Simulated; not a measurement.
# GeC (singlet): wave-function methods side by side at distance Ge1–C2 = 1.524 Å, 6-31G

How much of the correlation energy of GeC (singlet) does each wave-function method recover here?

Method: 6-31G, core rule «outside noble gas», up to 15 orbitals frozen; program: unnamed code, Gaussian basis.

The runs, in order: UHF; CCSD(T) on RHF; CCSD(T) on UHF; BCCD(T) on RHF; CISD; CCSDT(Q) on RHF; CCSDT(Q) on UHF; CCSDTQ on RHF; CASSCF and MRCISD+Q, 2 electrons in 2 orbitals; CASSCF and NEVPT2, 2 electrons in 2 orbitals; CASSCF and MRCISD+Q, 8 electrons in 8 orbitals; CASSCF and MRCISD+Q(relaxed), 8 electrons in 8 orbitals; CASSCF and NEVPT2, 8 electrons in 8 orbitals; Full CI.

26 further runs of the same task are left out: 2 for a known fault of the program, 15 that didn't finish, 9 set aside as unsound or not needed.

## 1. The geometry

The geometry derives from a PBE0/def2-TZVP stationary point (not a proven minimum). One bond is set to the value named and the two fragments are kept rigid. No spin-orbit coupling is included. The filled d shell of Ge may be among the frozen orbitals whatever the setting's name suggests; the logs give the count.

2 atoms, charge 0, spin multiplicity 1.

Atoms are counted from 1 here; the program's logs count them from 0.

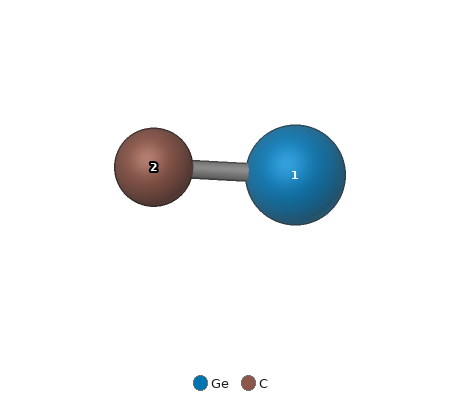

The structure; germanium blue, carbon brown; atoms are numbered from 1 in the order of the file.

In the tables R marks a restricted determinant and U an unrestricted one; 'pair' is the active space of 2 electrons in 2 orbitals; 'valence' is the active space of 8 electrons in 8 orbitals; energies count from the table's Hartree-Fock row.

## 2. UHF

The input, in.yaml:

```yaml
crystal:
  periodic: [false, false, false]
  atoms:
    - {symbol: Ge, position_ang: [0.000000, 0.000000, 0.000000]}
    - {symbol: C, position_ang: [0.000000, 0.000000, 1.524000]}
basis:
  gaussian: {orbitals: 6-31G}
magnetization: {spin_polarized: true, initial_magnetization: 0}
hamiltonian: {xc: hf}
output: {orbitals: {seedname: orbitals}}
```

Started as:

```
$ dft run in.yaml --threads 1 --pin off --events-out ev --progress --plain --max-ram 2393MiB
```

What it wrote:

```text
Functional definition: HF
  name "HF"
  cite "Fock, Z. Phys. 61, 126 (1930) doi:10.1007/BF01340294"
  parent pbe
  exchange = exact_x
  correlation = 0
382 factors; integrals over basis functions are off by at most 4.0e-4 eV
mean field evaluation 1: about -57484.5083 eV, gradient 1.5e1 eV
mean field evaluation 2: about -57484.5115 eV, gradient 1.5e1 eV
mean field evaluation 4: about -57486.2042 eV, gradient 1.5e0 eV
mean field evaluation 8: about -57486.3254 eV, gradient 6.7e-3 eV
mean field evaluation 16: about -57486.4506 eV, gradient 1.1e0 eV
mean field evaluation 32: about -57487.4814 eV, gradient 1.2e-5 eV
mean field evaluation 64: about -57481.5201 eV, gradient 8.9e0 eV
mean field evaluation 96: about -57485.1256 eV, gradient 1.0e0 eV
mean field evaluation 128: about -57472.1876 eV, gradient 1.8e1 eV
mean field evaluation 160: about -57486.1675 eV, gradient 4.3e0 eV
mean field -57487.69988304 eV, -2112.6340041394 hartree, gradient 8.1e-7 eV, S^2 1.795633; 10 other end points of the search recorded, 0 dependent functions left out
reference -57487.69988304 eV, -2112.6340041394 hartree; 19, 19 occupied and 19, 19 virtual orbitals, 382 factors
Total energy: -57487.69988304 eV, -2112.6340041394 hartree
```

Wall time 6 s (1 thread of AMD EPYC 7R43, shared host).

From the report: ⟨S²⟩ of the determinant 1.796 (pure singlet: 0.00). The determinant is far from a pure spin state, so its energy mixes those of several spin states (harmless only where they are near-degenerate, as at dissociation).

The unrestricted solution breaks the spin symmetry, so the restricted determinant is unstable here.

## 3. CCSD(T) on RHF

The input, in.yaml:

```yaml
crystal:
  periodic: [false, false, false]
  atoms:
    - {symbol: Ge, position_ang: [0.000000, 0.000000, 0.000000]}
    - {symbol: C, position_ang: [0.000000, 0.000000, 1.524000]}
basis:
  gaussian: {orbitals: 6-31G}
magnetization: {spin_polarized: false}
correlation: {method: ccsd_t, electrons: outside_noble_gas}
```

Same command.

What it wrote (excerpt; [...] marks lines left out):

```text
Functional definition: HF
  name "HF"
  cite "Fock, Z. Phys. 61, 126 (1930) doi:10.1007/BF01340294"
  parent pbe
[...]
382 factors; integrals over basis functions are off by at most 4.0e-4 eV
[...]
mean field -57486.32543343 eV, -2112.5834940478 hartree, gradient 2.3e-6 eV, S^2 0.000000; 6 other end points of the search recorded, 0 dependent functions left out; unrestricted orbitals would lower it
[...]
determinant -57486.32543343 eV, -2112.5834940478 hartree, with singles and doubles -57491.35969589 eV, -2112.7684997807 hartree
determinant -57485.13765310 eV, -2112.5398439255 hartree, with singles and doubles -57488.50329338 eV, -2112.6635289246 hartree
[...]
unrestricted determinant -57487.69988304 eV, -2112.6340041393 hartree, S^2 1.7957
15 core orbitals not correlated: weight in the atoms' cores, before any rotation towards them, 0.989 or more for the frozen orbitals, at most 0.007 for the correlated occupied ones
reference -57486.32543343 eV, -2112.5834940478 hartree; 4, 4 occupied and 19, 19 virtual orbitals, 382 factors
second order -4.39601135 eV of doubles, -0.00000000 eV of singles
cycle   1  -5.03062131 eV  change   -8.3e-2 eV  update   1.1e-2
[...]
cycle   9  -5.03538157 eV  change   -7.6e-6 eV  update   4.4e-6
perturbative correction -0.37881988 eV, -0.0139213739 hartree
Total energy: -57491.73963489 eV, -2112.7824622815 hartree
```

It took 7 s on 1 thread of AMD EPYC 7R43, shared host.

From the report: correlation -5.4142 eV; T1 0.084; largest double amplitude 0.20.

## 4. CCSD(T) on UHF

in.yaml, as its differences from that of step 3:

```diff
@@ -7,3 +7,3 @@
   gaussian: {orbitals: 6-31G}
-magnetization: {spin_polarized: false}
+magnetization: {spin_polarized: true, initial_magnetization: 0}
 correlation: {method: ccsd_t, electrons: outside_noble_gas}
```

Launched as before.

What it wrote (excerpt; [...] marks lines left out):

```text
Functional definition: HF
  name "HF"
  cite "Fock, Z. Phys. 61, 126 (1930) doi:10.1007/BF01340294"
  parent pbe
[...]
382 factors; integrals over basis functions are off by at most 4.0e-4 eV
[...]
mean field -57487.69988304 eV, -2112.6340041394 hartree, gradient 8.0e-7 eV, S^2 1.795633; 15 other end points of the search recorded, 0 dependent functions left out
determinant -57487.69988304 eV, -2112.6340041394 hartree, with singles and doubles -57491.05897645 eV, -2112.7574485453 hartree
determinant -57487.48137449 eV, -2112.6259740983 hartree, with singles and doubles -57491.28897089 eV, -2112.7659006850 hartree
determinant -57487.34116263 eV, -2112.6208214072 hartree, with singles and doubles -57490.77604980 eV, -2112.7470511827 hartree
determinant -57486.32543343 eV, -2112.5834940478 hartree, with singles and doubles -57491.35888722 eV, -2112.7684700627 hartree
[...]
determinant -57487.48137449 eV, -2112.6259740983 hartree, with singles and doubles -57491.45539857 eV, -2112.7720167895 hartree
determinant -57486.32543343 eV, -2112.5834940478 hartree, with singles and doubles -57491.36081466 eV, -2112.7685408949 hartree
determinant -57487.08093730 eV, -2112.6112583026 hartree, with singles and doubles -57491.18968868 eV, -2112.7622521309 hartree
15 core orbitals not correlated: weight in the atoms' cores, before any rotation towards them, 0.988 or more for the frozen orbitals, at most 0.008 for the correlated occupied ones
reference -57487.69988304 eV, -2112.6340041394 hartree; 4, 4 occupied and 19, 19 virtual orbitals, 382 factors
second order -2.06171654 eV of doubles, -0.00000000 eV of singles
cycle   1  -3.57814601 eV  change    8.6e-7 eV  update   2.9e-6
perturbative correction -0.20114780 eV, -0.0073920454 hartree
WARN: the results are in doubt because among natural orbitals full CI differs from the method by -0.235 eV
Total energy: -57491.47917686 eV, -2112.7728906253 hartree
In doubt: among natural orbitals full CI differs from the method by -0.235 eV
```

Wall time 22 s (1 thread of AMD EPYC 7R43, shared host).

From the report: ⟨S²⟩ of the determinant 1.796 (pure singlet: 0.00); correlation -3.7793 eV; T1 0.143; largest double amplitude 0.20. The determinant is far from a pure spin state, so its energy mixes those of several spin states (harmless only where they are near-degenerate, as at dissociation). The program marks this result as in doubt; its last lines say why.

## 5. BCCD(T) on RHF

The input, in.yaml:

```yaml
crystal:
  periodic: [false, false, false]
  atoms:
    - {symbol: Ge, position_ang: [0.000000, 0.000000, 0.000000]}
    - {symbol: C, position_ang: [0.000000, 0.000000, 1.524000]}
basis:
  gaussian: {orbitals: 6-31G}
magnetization: {spin_polarized: false}
correlation: {method: bccd_t, electrons: outside_noble_gas}
```

The command is unchanged.

What it wrote (excerpt; [...] marks lines left out):

```text
Functional definition: HF
  name "HF"
  cite "Fock, Z. Phys. 61, 126 (1930) doi:10.1007/BF01340294"
  parent pbe
[...]
382 factors; integrals over basis functions are off by at most 4.0e-4 eV
[...]
mean field -57486.32543343 eV, -2112.5834940478 hartree, gradient 2.3e-6 eV, S^2 0.000000; 6 other end points of the search recorded, 0 dependent functions left out; unrestricted orbitals would lower it
[...]
determinant -57486.32543343 eV, -2112.5834940478 hartree, with singles and doubles -57491.35969589 eV, -2112.7684997807 hartree
determinant -57485.13765310 eV, -2112.5398439255 hartree, with singles and doubles -57488.50329338 eV, -2112.6635289246 hartree
[...]
unrestricted determinant -57487.69988304 eV, -2112.6340041393 hartree, S^2 1.7957
15 core orbitals not correlated: weight in the atoms' cores, before any rotation towards them, 0.989 or more for the frozen orbitals, at most 0.007 for the correlated occupied ones
reference -57486.32543343 eV, -2112.5834940478 hartree; 4, 4 occupied and 19, 19 virtual orbitals, 382 factors
second order -4.39601135 eV of doubles, -0.00000000 eV of singles
cycle   1  -4.79835280 eV  change    1.5e-1 eV  update   6.8e-2
[...]
cycle  13  -4.96046660 eV  change   -4.8e-7 eV  update   1.0e-6
perturbative correction -0.43368221 eV, -0.0159375271 hartree
WARN: the results are in doubt because among natural orbitals full CI differs from the method by -0.103 eV
Total energy: -57491.71958224 eV, -2112.7817253603 hartree
In doubt: among natural orbitals full CI differs from the method by -0.103 eV
```

Wall time 9.5 s (1 thread of AMD EPYC 7R43, shared host).

From the report: correlation -5.3941 eV; largest double amplitude 0.22. The program marks this result as in doubt; its last lines say why.

## 6. CISD

in.yaml, as its differences from that of step 5:

```diff
@@ -7,3 +7,2 @@
   gaussian: {orbitals: 6-31G}
-magnetization: {spin_polarized: false}
-correlation: {method: bccd_t, electrons: outside_noble_gas}
+correlation: {active_space: {ras: {orbitals: [4, 0, 19], electrons: 8, max_holes: 2, max_particles: 2}, fixed_orbitals: true}}
```

Same command.

What it wrote:

```text
Functional definition: HF
  name "HF"
  cite "Fock, Z. Phys. 61, 126 (1930) doi:10.1007/BF01340294"
  parent pbe
  exchange = exact_x
  correlation = 0
382 factors; integrals over basis functions are off by at most 4.0e-4 eV
mean field evaluation 1: about -57484.5083 eV, gradient 2.2e1 eV
mean field evaluation 2: about -57484.5115 eV, gradient 2.2e1 eV
mean field evaluation 4: about -57486.2043 eV, gradient 2.2e0 eV
mean field evaluation 8: about -57486.3254 eV, gradient 9.4e-2 eV
mean field evaluation 16: about -57479.2852 eV, gradient 4.3e1 eV
mean field evaluation 32: about -57479.2852 eV, gradient 4.3e1 eV
mean field -57486.32543343 eV, -2112.5834940478 hartree, gradient 2.3e-6 eV, S^2 0.000000; 5 other end points of the search recorded, 0 dependent functions left out
reference -57486.32543343 eV, -2112.5834940478 hartree; 19, 19 occupied and 19, 19 virtual orbitals, 382 factors
state -57490.77922875 eV, -2112.7471680066 hartree
Total energy: -57490.77922875 eV, -2112.7471680066 hartree
```

It took 2.4 s on 1 thread of AMD EPYC 7R43, shared host.

From the report: 2,181 determinants.

## 7. CCSDT(Q) on RHF

The input, in.yaml:

```yaml
crystal:
  periodic: [false, false, false]
  atoms:
    - {symbol: Ge, position_ang: [0.000000, 0.000000, 0.000000]}
    - {symbol: C, position_ang: [0.000000, 0.000000, 1.524000]}
basis:
  gaussian: {orbitals: 6-31G}
magnetization: {spin_polarized: false}
correlation: {method: ccsdt_q, electrons: outside_noble_gas}
```

Launched as before.

What it wrote (excerpt; [...] marks lines left out):

```text
Functional definition: HF
  name "HF"
  cite "Fock, Z. Phys. 61, 126 (1930) doi:10.1007/BF01340294"
  parent pbe
[...]
639 factors; integrals over basis functions are off by at most 5.1e-8 eV
[...]
mean field -57486.32556950 eV, -2112.5834990482 hartree, gradient 1.1e-6 eV, S^2 0.000000; 9 other end points of the search recorded, 0 dependent functions left out; unrestricted orbitals would lower it
determinant -57486.32556950 eV, -2112.5834990482 hartree, with singles and doubles -57491.35984692 eV, -2112.7685053309 hartree
determinant -57485.13772230 eV, -2112.5398464687 hartree, with singles and doubles -57488.50340255 eV, -2112.6635329366 hartree
[...]
unrestricted determinant -57487.69999767 eV, -2112.6340083517 hartree, S^2 1.7956
15 core orbitals not correlated: weight in the atoms' cores, before any rotation towards them, 0.989 or more for the frozen orbitals, at most 0.007 for the correlated occupied ones
reference -57486.32556950 eV, -2112.5834990482 hartree; 4, 4 occupied and 19, 19 virtual orbitals, 639 factors
second order -4.39604929 eV of doubles, -0.00000000 eV of singles
cycle   1  -4.18582758 eV  change    2.1e-1 eV  update   1.8e-1
[...]
cycle  17  -5.39747162 eV  change    4.8e-7 eV  update   9.2e-7
perturbative correction -0.07236157 eV, -0.0026592387 hartree
Total energy: -57491.79540269 eV, -2112.7845117104 hartree
```

Wall time 10 s (1 thread of AMD EPYC 7R43, shared host).

From the report: correlation -5.4698 eV; T1 0.085; largest double amplitude 0.26.

## 8. CCSDT(Q) on UHF

in.yaml, as its differences from that of step 7:

```diff
@@ -7,3 +7,3 @@
   gaussian: {orbitals: 6-31G}
-magnetization: {spin_polarized: false}
+magnetization: {spin_polarized: true, initial_magnetization: 0}
 correlation: {method: ccsdt_q, electrons: outside_noble_gas}
```

Same command.

What it wrote (excerpt; [...] marks lines left out):

```text
Functional definition: HF
  name "HF"
  cite "Fock, Z. Phys. 61, 126 (1930) doi:10.1007/BF01340294"
  parent pbe
[...]
639 factors; integrals over basis functions are off by at most 5.1e-8 eV
[...]
mean field -57487.69999767 eV, -2112.6340083518 hartree, gradient 2.2e-6 eV, S^2 1.795625; 13 other end points of the search recorded, 0 dependent functions left out
determinant -57487.69999767 eV, -2112.6340083518 hartree, with singles and doubles -57491.05913207 eV, -2112.7574542640 hartree
determinant -57487.48148765 eV, -2112.6259782565 hartree, with singles and doubles -57491.28923568 eV, -2112.7659104157 hartree
determinant -57487.34126699 eV, -2112.6208252425 hartree, with singles and doubles -57490.77608251 eV, -2112.7470523848 hartree
determinant -57486.32556950 eV, -2112.5834990482 hartree, with singles and doubles -57491.35904014 eV, -2112.7684756822 hartree
[...]
determinant -57486.32556950 eV, -2112.5834990482 hartree, with singles and doubles -57491.36096390 eV, -2112.7685463791 hartree
determinant -57487.08105863 eV, -2112.6112627617 hartree, with singles and doubles -57491.18996302 eV, -2112.7622622128 hartree
15 core orbitals not correlated: weight in the atoms' cores, before any rotation towards them, 0.988 or more for the frozen orbitals, at most 0.008 for the correlated occupied ones
reference -57487.69999767 eV, -2112.6340083518 hartree; 4, 4 occupied and 19, 19 virtual orbitals, 639 factors
second order -2.06173431 eV of doubles, -0.00000000 eV of singles
cycle   1  -2.30764511 eV  change   -2.5e-1 eV  update   1.1e-1
[...]
cycle  29  -3.94155713 eV  change    1.0e-7 eV  update   9.5e-8
perturbative correction -0.07775899 eV, -0.0028575902 hartree
WARN: the results are in doubt because among natural orbitals full CI differs from the method by -0.100 eV
Total energy: -57491.71931379 eV, -2112.7817154948 hartree
In doubt: among natural orbitals full CI differs from the method by -0.100 eV
```

Wall time 30 s (1 thread of AMD EPYC 7R43, shared host).

From the report: ⟨S²⟩ of the determinant 1.796 (pure singlet: 0.00); correlation -4.0193 eV; T1 0.167; largest double amplitude 0.28. The determinant is far from a pure spin state, so its energy mixes those of several spin states (harmless only where they are near-degenerate, as at dissociation). Mind the lines of doubt at the end of the log.

## 9. CCSDTQ on RHF

The input, in.yaml:

```yaml
crystal:
  periodic: [false, false, false]
  atoms:
    - {symbol: Ge, position_ang: [0.000000, 0.000000, 0.000000]}
    - {symbol: C, position_ang: [0.000000, 0.000000, 1.524000]}
basis:
  gaussian: {orbitals: 6-31G}
magnetization: {spin_polarized: false}
correlation: {method: ccsdtq, electrons: outside_noble_gas}
```

Launched as before.

What it wrote (excerpt; [...] marks lines left out):

```text
Functional definition: HF
  name "HF"
  cite "Fock, Z. Phys. 61, 126 (1930) doi:10.1007/BF01340294"
  parent pbe
[...]
639 factors; integrals over basis functions are off by at most 5.1e-8 eV
[...]
mean field -57486.32556950 eV, -2112.5834990482 hartree, gradient 1.1e-6 eV, S^2 0.000000; 9 other end points of the search recorded, 0 dependent functions left out; unrestricted orbitals would lower it
determinant -57486.32556950 eV, -2112.5834990482 hartree, with singles and doubles -57491.35984692 eV, -2112.7685053309 hartree
determinant -57485.13772230 eV, -2112.5398464687 hartree, with singles and doubles -57488.50340255 eV, -2112.6635329366 hartree
[...]
unrestricted determinant -57487.69999767 eV, -2112.6340083517 hartree, S^2 1.7956
15 core orbitals not correlated: weight in the atoms' cores, before any rotation towards them, 0.989 or more for the frozen orbitals, at most 0.007 for the correlated occupied ones
reference -57486.32556950 eV, -2112.5834990482 hartree; 4, 4 occupied and 19, 19 virtual orbitals, 639 factors
second order -4.39604929 eV of doubles, -0.00000000 eV of singles
cycle   1  -4.18582758 eV  change    2.1e-1 eV  update   1.8e-1
[...]
cycle  20  -5.44626374 eV  change   -3.0e-7 eV  update   2.6e-7
Total energy: -57491.77183324 eV, -2112.7836455491 hartree
```

Wall time 36 s (1 thread of AMD EPYC 7R43, shared host).

From the report: correlation -5.4463 eV; T1 0.085; largest double amplitude 0.26.

## 10. CASSCF and MRCISD+Q, 2 electrons in 2 orbitals

in.yaml, as its differences from that of step 9:

```diff
@@ -7,3 +7,2 @@
   gaussian: {orbitals: 6-31G}
-magnetization: {spin_polarized: false}
-correlation: {method: ccsdtq, electrons: outside_noble_gas}
+correlation: {method: fic_mrcisd_q, electrons: outside_noble_gas, active_space: {window: {electrons: 2, orbitals: 2}}}
```

Launched as before.

What it wrote (excerpt; [...] marks lines left out):

```text
Functional definition: HF
  name "HF"
  cite "Fock, Z. Phys. 61, 126 (1930) doi:10.1007/BF01340294"
  parent pbe
[...]
382 factors; integrals over basis functions are off by at most 4.0e-4 eV
[...]
mean field -57486.32543343 eV, -2112.5834940478 hartree, gradient 2.3e-6 eV, S^2 0.000000; 5 other end points of the search recorded, 0 dependent functions left out; unrestricted orbitals would lower it
reference -57486.32543343 eV, -2112.5834940478 hartree; 19, 19 occupied and 19, 19 virtual orbitals, 382 factors
state -57487.27735795 eV, -2112.6184766285 hartree
contracted CI cycle   1: correlation 0.00000000 eV, 0.0000000000 hartree, residual 1.31e1 eV
contracted CI cycle   2: correlation -3.37076912 eV, -0.1238734802 hartree, residual 3.50e0 eV
contracted CI cycle   3: correlation -3.74131279 eV, -0.1374907090 hartree, residual 1.56e0 eV
[...]
contracted CI cycle   7: correlation -3.85093496 eV, -0.1415192494 hartree, residual 1.01e-1 eV
contracted CI cycle   8: correlation -3.85123397 eV, -0.1415302380 hartree, residual 3.87e-2 eV
contracted CI cycle   9: correlation -3.85127274 eV, -0.1415316626 hartree, residual 1.48e-2 eV
contracted CI cycle  10: correlation -3.85127978 eV, -0.1415319214 hartree, residual 7.06e-3 eV
contracted CI cycle  11: correlation -3.85128138 eV, -0.1415319802 hartree, residual 3.43e-3 eV
contracted CI cycle  12: correlation -3.85128176 eV, -0.1415319943 hartree, residual 1.63e-3 eV
contracted CI cycle  13: correlation -3.85128185 eV, -0.1415319977 hartree, residual 8.41e-4 eV
contracted CI cycle  14: correlation -3.85128188 eV, -0.1415319988 hartree, residual 5.22e-4 eV
contracted CI cycle  15: correlation -3.85128189 eV, -0.1415319991 hartree, residual 2.72e-4 eV
state -57487.27735795 eV, -2112.6184766285 hartree; corrected -57491.74845050 eV, -2112.7827862492 hartree
Total energy: -57491.74845050 eV, -2112.7827862492 hartree
```

Wall time 4.1 s (1 thread of AMD EPYC 7R43, shared host).

From the report: 4 determinants; active occupations 1.82, 0.18.

## 11. CASSCF and NEVPT2, 2 electrons in 2 orbitals

The input, in.yaml:

```yaml
crystal:
  periodic: [false, false, false]
  atoms:
    - {symbol: Ge, position_ang: [0.000000, 0.000000, 0.000000]}
    - {symbol: C, position_ang: [0.000000, 0.000000, 1.524000]}
basis:
  gaussian: {orbitals: 6-31G}
correlation: {method: sc_nevpt2, electrons: outside_noble_gas, active_space: {window: {electrons: 2, orbitals: 2}}}
```

The command is unchanged.

What it wrote:

```text
Functional definition: HF
  name "HF"
  cite "Fock, Z. Phys. 61, 126 (1930) doi:10.1007/BF01340294"
  parent pbe
  exchange = exact_x
  correlation = 0
382 factors; integrals over basis functions are off by at most 4.0e-4 eV
mean field evaluation 1: about -57484.5083 eV, gradient 2.2e1 eV
mean field evaluation 2: about -57484.5115 eV, gradient 2.2e1 eV
mean field evaluation 4: about -57486.2043 eV, gradient 2.2e0 eV
mean field evaluation 8: about -57486.3254 eV, gradient 9.4e-2 eV
mean field evaluation 16: about -57479.2852 eV, gradient 4.3e1 eV
mean field evaluation 32: about -57479.2852 eV, gradient 4.3e1 eV
mean field -57486.32543343 eV, -2112.5834940478 hartree, gradient 2.3e-6 eV, S^2 0.000000; 5 other end points of the search recorded, 0 dependent functions left out; unrestricted orbitals would lower it
reference -57486.32543343 eV, -2112.5834940478 hartree; 19, 19 occupied and 19, 19 virtual orbitals, 382 factors
state -57487.27735795 eV, -2112.6184766285 hartree
state -57487.27735795 eV, -2112.6184766285 hartree; corrected -57491.05634336 eV, -2112.7573517809 hartree
Total energy: -57491.05634336 eV, -2112.7573517809 hartree
```

It took 4.3 s on 1 thread of AMD EPYC 7R43, shared host.

From the report: 4 determinants; active occupations 1.82, 0.18.

(Continued in part 2 of 2.)
